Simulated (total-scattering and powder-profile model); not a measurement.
# A simulated diffractometer scan of Co₃P₂H₁₆O₁₆

Co₃P₂H₁₆O₁₆, monoclinic, space group C2/m (No. 12), a = 10.124 Å, b = 13.398 Å, c = 4.702 Å and β = 104.9° (computed by DFT). The scan is simulated, not measured: kinematic lines for Cu Kα₁ and Kα₂ radiation, an instrument's peak width, crystallites of 100 nm, a background and counting noise; each point is the mean of three steps.

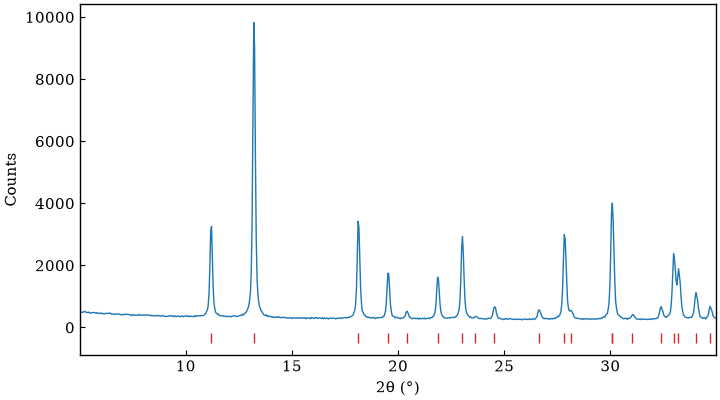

The ticks mark the lines that reach 0.4 % of the strongest. Of the 16 that reach 3 % of the strongest, 15 form maxima of their own and one merges with a neighbour. The highest peak, at 13.22°, is (020) with d = 6.699 Å. Kα₂ sets a second peak of half the height beside each line, 0.09° higher for (330) at 34.0°, where a line is 0.13° wide, so that the two merge. Between the peaks the scan holds about 270 counts, which scatter by about 9 by chance, so lines under some 0.3 % of the highest peak are lost in noise.
